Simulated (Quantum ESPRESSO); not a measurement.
# X-ray emission from the valence band of square CdCl₂ monolayer

Square CdCl₂ monolayer; a = 3.894 Å in the plane. Calculated in Quantum ESPRESSO with the PBEsol functional (a plane-wave cutoff of 544 eV and 8 × 8 × 1 k-points). Each emission line was made from the density of states around the emitting atom, broadened by 0.2 eV (Gaussian, full width) and by the core hole's lifetime, without transition matrix elements; energies count from the valence-band top, not from the core level.

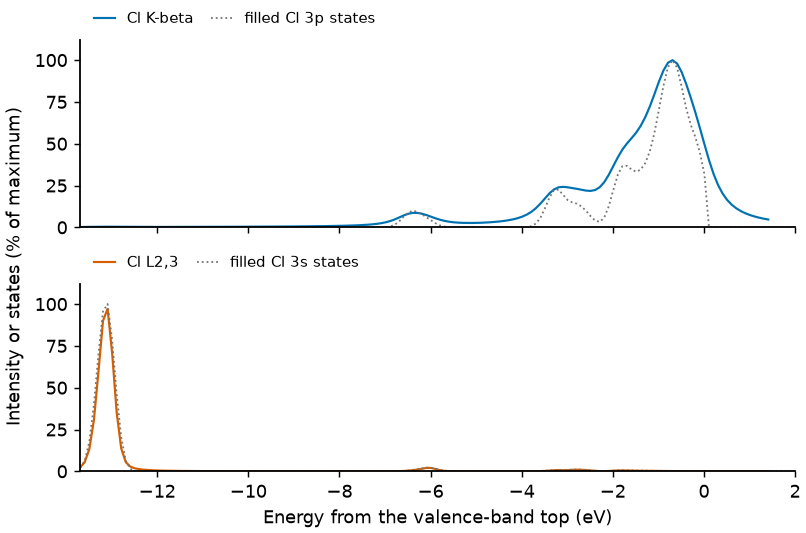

Maxima of at least 15 % of a line's height: Cl K-beta at −3.1 eV (24 %) and −0.7 eV (100 %); Cl L2,3 at −13.1 eV. Each line shows only some of the states around its own atom: Cl K-beta the p states of Cl; Cl L2,3 the s and d states of Cl (this run's projection holds Cl 3s alone).

Measured cost of this study's runs, whether or not they are used above (PBEsol, CdCl2, 3 atoms, k-mesh 8×8×1, cutoff 544.2 eV), all on 8 MPI ranks of Arm Neoverse N1, shared host:

| program | run | wall time |
| --- | --- | --- |
| Quantum ESPRESSO's pw.x | SCF | 54 s |
| Quantum ESPRESSO's projwfc.x | projections | 1.4 s |

Each time is that of one step. Some steps read the files of earlier runs, which need not all be listed here.

[This study's Quantum ESPRESSO runs used version 7.5.]
